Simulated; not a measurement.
# The substitutional impurity Lu_Zn in ZnS (F-43m) at charge −1, part 2 of 2

Aim: the structure, spin and electronic states of Lu_Zn in ZnS (F-43m) with charge −1. The model is a cell of 54 host atoms with 1 Zn taken out and 1 Lu put in.

Plane-wave PAW DFT, r2SCAN; relaxation and single points of a defect supercell at fixed charge in a uniform background.

So far: The starting structure; Relaxing the atoms, r2SCAN.

## 3. Single point

Level of this step: plane-wave PAW DFT, r2SCAN; single point of a charged defect supercell on the structure relaxed with r2SCAN; PAW set soft_1.

The relaxed structure is kept and the sampling changed to a 2×2×2 shifted mesh. This run also reports how far each state near the gap is spread.

The sampling is now a 2×2×2 shifted mesh.

File qm1.point/input.yaml:

```yaml
crystal:
  checkpoint: "../qm1.relax.run"
  host: checkpoint
total_charge: -1
basis:
  ecutwfc: 500
  xc_grid: 2
hamiltonian:
  xc: r2scan
  pseudopotentials: { kind: paw, paw: { folder: soft_1 } }
kpoints:
  mp_grid: { grid: [2, 2, 2], shift: [0.5, 0.5, 0.5] }
scf:
  occupations: { method: fermi_dirac, width: 0.01 }
  max_iter: 60
output:
  forces: true
  eigenvalues: true
  charged_corrections:
    epsilon: 6.09
    static_epsilon: 9.21
    defect_position: [0.666667, 0.333333, 0.666667]
  eigenstates: { localisation: true }
  populations: true
  band_densities: [{ bands: [v1, v1] }, { bands: [c1, c1] }]
  write_density: true
  write_potential: true
  volumetric_format: npy
checkpoint:
  read: "../qm1.relax.run"
  write: "../qm1.point.run"
  compress: false
  write_wavefunctions: false
  write_every: 100000
```

The run is started by

```sh
$ dft run input.yaml --threads 4 --pin off --max-ram 15073MiB --backend cpu --events-out ev --progress --plain --runs-dir out
```

Numbers of over 12 decimals in the logs are rounded to 6 here.

Output:

```text
[...]
crystal.checkpoint: the structure is that of <dir>, a `relax` run, at its step 7: its result, under r2scan at a charge of -1 e; 54 atoms read, 0 with a starting moment; crystal.structure_sha256 for this input is
Lu: projections on atomic orbitals take those of the free atom [Kr 4d10] 4f14 5s2 5p6 5d1 6s2, of charge +0.00 (hamiltonian.pseudopotentials.projection_atoms); the dataset's partial waves leave at most 4.6e-5 of an orbital's norm unspanned inside its sphere
[...]
Crystal: 54 atoms, lattice volume = 1057.178 Å³
Basis set: ecut = 500 eV, 26813 PW (Γ), exchange–correlation on 180×180×180 points (8 copies of the dense FFT grid, shifted against one another)
Bands: 304, of which v1, the nominal top of the filled ones, is band 250 counted from 1 (249 counted from 0)
Symmetry: 1 space group operations
[...]
k-points: 4 of 8 (time reversal used)
[...]
Stability of the state it starts from, as read at its close in the unpolarized treatment: not read negative (Ritz values of 1 − χ₀K, real part plus size of imaginary part, from 0.98 to 1.3, by its mixing steps under no symmetry)
[...]
SCF iter  11: F=-125712.237178 eV  HF=-125712.237178 eV  |F-HF|=1.38e-8  |Δ(HF+E_count)|=   3.99e-8  Δρ=1.78e-6  dr2=2.97e-8  dr2_τ=1.15e-9  ethr=2.00e-11  ⟨swp⟩=10.0  Hψ=10699  notcnv=0
SCF 1 converged in 11 iterations: F = -125712.237178 eV  dr2 = 2.97e-8
[...]
SCF converged after 11 iterations
Free energy (F): -125712.237178 eV
[...]
Internal energy: -125712.236621 eV  (E = F + TS)
E sigma→0 (E₀):  -125712.236900 eV
Entropy (-TS):   -0.000557 eV (-0.010 meV/atom)
Fermi energy:    9.554013 eV
[...]
--- Forces (eV/Å), atoms counted from 1 ---
  atom   1  Zn     0.02566353    -0.00075178     0.02546063
  atom   2  S     -0.06108589     0.01363505    -0.06411714
  [... 6 atoms left out ...]
  atom   9  Zn     0.19394687     0.10343358    -0.06768167
  [... 12 atoms left out ...]
  atom  22  S     -0.21806578    -0.21792043    -0.21844334
  [... 1 atom left out ...]
  atom  24  S      0.18584832     0.18890965    -0.16418765
  [... 3 atoms left out ...]
  atom  28  S      0.19261307    -0.16633389     0.19284199
  atom  29  Zn    -0.02591892     0.14809475     0.14804636
  [... 5 atoms left out ...]
  atom  35  Zn    -0.06896142     0.19424688     0.10945635
  [... 4 atoms left out ...]
  atom  40  S     -0.16607883     0.19089596     0.18856527
  [... 4 atoms left out ...]
  atom  45  Zn     0.14772798     0.14625073    -0.02651004
  [... 1 atom left out ...]
  atom  47  Lu    -0.03042911    -0.05188389    -0.02849328
  [... 3 atoms left out ...]
  atom  51  Zn     0.11027085     0.19272474    -0.06797672
  [... 3 atoms left out ...]
  max |Σ_I F_I| component: 8.14e-4 eV/Å
--- Charged-cell corrections in eV (Makov–Payne, q = -1.000 e, ε = 6.090 of the electrons, 9.210 with the ions) ---
[...]
E_corr1          = +0.335193  (monopole, q²α_M/2εL)
  F Makov-Payne    = n/a  (the rows are of the electrons' constant alone; dft place-levels tells what screens the charge)
[...]
--- Band table (eV) ---
[...]
[... further k-points left out ...]
--- Löwdin populations: 54 sites ---
  site symbol       q [e]
     0     Zn     10.6854
     1      S      7.1295
  [... 6 atoms left out ...]
     8     Zn     10.6760
  [... 12 atoms left out ...]
    21      S      6.9159
  [... 1 atom left out ...]
    23      S      6.9194
  [... 3 atoms left out ...]
    27      S      6.9200
    28     Zn     10.6800
  [... 5 atoms left out ...]
    34     Zn     10.6759
  [... 4 atoms left out ...]
    39      S      6.9194
  [... 4 atoms left out ...]
    44     Zn     10.6800
  [... 1 atom left out ...]
    46     Lu     24.5753
  [... 3 atoms left out ...]
    50     Zn     10.6759
  [... 3 atoms left out ...]
  spilling = 0.011990 (of n_electrons = 500.000000)
--- Band densities, each state counted as filled ---
  window                                       electrons  max residual (eV)  cut levels
  bands: [v1, v1]                               2.000000             3.5e-9           0
  bands: [c1, c1]                               2.000000             4.1e-4           0
```

It took 4.2 min on 4 threads of Arm Neoverse V2, shared host; peak memory 7.3 GiB; 16 min of CPU time.

Under r2SCAN at a 2×2×2 shifted mesh the largest force component on this structure is 0.22 eV/Å, so it isn't at rest in these settings.

States next to the filling edge at the first k-point, on the run's own zero (eigenstates.tsv). The participation number counts the atoms that a state is spread over, of 54; bands count from 0.

```
spin  band  energy (eV)  occupation  participation  largest share on  share
both   244        5.240        2.00           43.8               S14   0.04
both   245        5.321        2.00           41.0               S34   0.04
both   246        5.322        2.00           40.9               S20   0.04
both   247        5.710        2.00           40.1               S18   0.04
both   248        5.710        2.00           40.1                S8   0.04
both   249        8.966        2.00           52.3               Zn3   0.02
both   250        9.601        0.02           33.9              Lu47   0.09
both   251        9.686        0.00            7.7              Lu47   0.33
both   252        9.693        0.00            7.6              Lu47   0.33
both   253        9.822        0.00           45.4              Lu47   0.06
both   254        9.881        0.00           24.9              Lu47   0.15
```

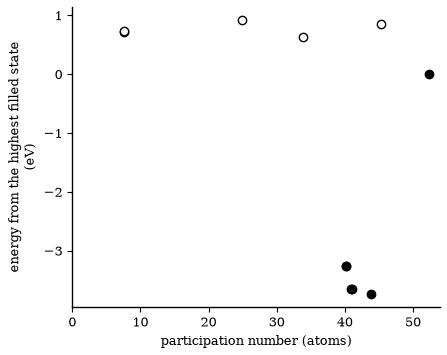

States next to the filling edge at the first k-point: energy against spread. Filled marks are occupied, open marks empty.

Under r2SCAN at the first k-point of a 2×2×2 shifted mesh, the highest filled state is spread over 52 of 54 atoms, and the lowest empty one, 0.64 eV above it, is spread over 34 of 54 atoms.

Löwdin populations of the atoms near the centre, and their excess over far atoms of the same element, which can also hold differences between inequivalent host sites (the log counts sites from 0):

```
atom  distance from the centre (Å)  electrons  excess
Lu47                          0.02     24.575       -
 S28                          2.49      6.920  -0.213
 S22                          2.51      6.916  -0.217
 S40                          2.51      6.919  -0.213
 S24                          2.52      6.919  -0.213
Zn51                          3.87     10.676  -0.010
Zn45                          3.87     10.680  -0.006
Zn35                          3.87     10.676  -0.010
```

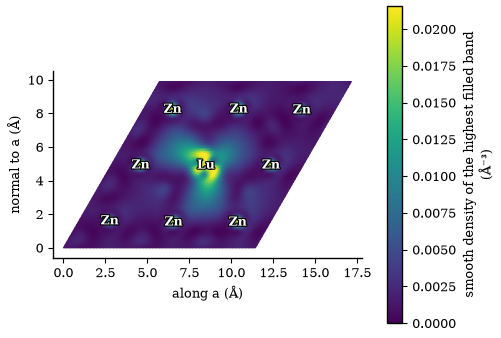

Smooth density of the highest filled band in the ac plane at fractional y = 0.333, through the centre, with atoms of Zn and Lu within 0.45 Å of it.

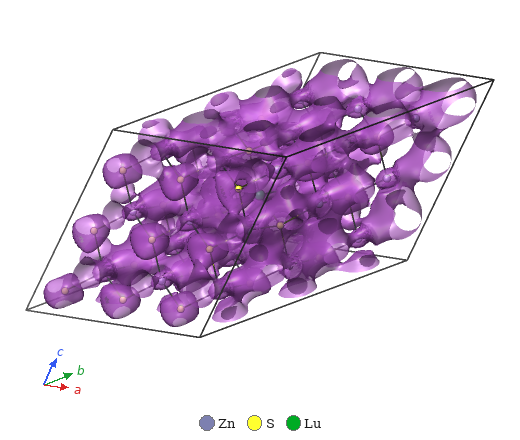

Surface of smooth density of the highest filled band = 0.0017 Å⁻³, which holds about 70 % of the integral of its size.

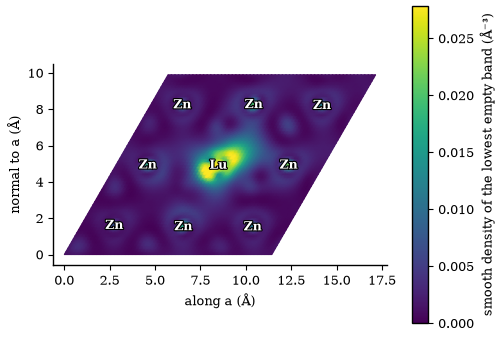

Smooth density of the lowest empty band in the ac plane at fractional y = 0.333, through the centre, with atoms of Zn and Lu within 0.45 Å of it.

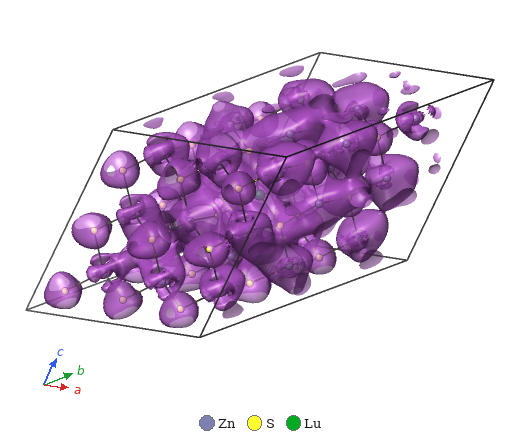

Surface of smooth density of the lowest empty band = 0.0017 Å⁻³, which holds about 70 % of the integral of its size.

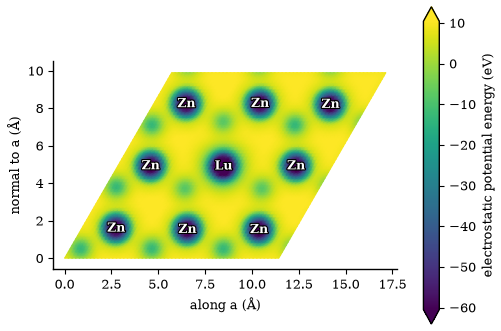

Electrostatic potential energy in the ac plane at fractional y = 0.333, through the centre, with atoms of Zn and Lu within 0.45 Å of it. With pseudopotentials it is smooth inside the atoms' cores, unlike the true potential.

From the caveats of place-levels on the r2SCAN run of this state at a 2×2×2 shifted mesh, each cut to its opening words:

- charge −1: how wide its charge is, is not read beside other atoms or cores, and a band state would take no correction
- charge −1: the host's ions (past the first shell or, of a walk that freed a part, those that it held) aren't shown at rest: they stand up to 0.080 Å off their sites, 2.79 [...]

## 4. Outcome

```
charge                                                                 : −1
total moment                                                           : none, the run has no spin polarisation
energy over the lowest state of this charge, uncorrected               : 0.03 eV
energy gained in the first finished relaxation of this state as set up : 1.42 eV, from the randomly displaced start
largest displacement from the ideal sites                              : 0.18 Å
neighbours of Lu47                                                     : S 2.50, S 2.51, S 2.51, S 2.51, Zn 3.86, Zn 3.86, Zn 3.87, Zn 3.87, Zn 3.88, Zn 3.88, Zn 3.88, Zn 3.88, Zn 3.88, Zn 3.88 Å
move of Lu47 off its site                                              : 0.02 Å
highest filled state at the first k-point                              : spread over 52 of 54 atoms
lowest empty state at the first k-point                                : 0.64 eV above it, spread over 34 of 54 atoms
```

In words: At charge −1 the cell relaxes by 1.42 eV from its start (a figure that depends in part on that start) in its first finished relaxation; after the last one (r2SCAN) atoms stand up to 0.18 Å from the ideal sites; at the first k-point the highest filled state is spread over 52 of 54 atoms and the lowest empty one lies 0.64 eV above it. place-levels (r2SCAN) holds charge −1 at 2 μB (lowest) and 0 μB (0.03 eV over the lowest), and puts (0/−1) at 3.16 eV (with band filling) above the valence top, with a gap of 2.70 eV. Another run of this charge, with another spin or start, lies 0.03 eV lower under r2SCAN at a 2×2×2 shifted mesh, a margin that sampling or further relaxation can turn. The energy fell by 1.423 eV from the randomly displaced start; against the sites as typed, S24 ends farthest off, by 0.18 Å, once the mean shift is taken out. Limits: r2SCAN makes the gap too small and tends to spread out bound carriers; spin–orbit coupling, which can matter with heavy atoms, is left out; force components of up to 0.22 eV/Å remain in a run at the final settings.

[Logs are printed without paths, hosts, clocks, repeated set-up lines and the standing remarks that a program may print on its own settings, such as how far it seeks lower states.]

[Hosts, paths, dates, database ids (printed as entryN), source tags and the programs' standing remarks are cut or masked in the printed files.]

[A defect's name tells the site on which it was built; relaxed atoms can leave that site.]

[For some hosts the program warned that the k-mesh of the response run may be too coarse for force constants and the static dielectric constant; such warnings are not shown here.]
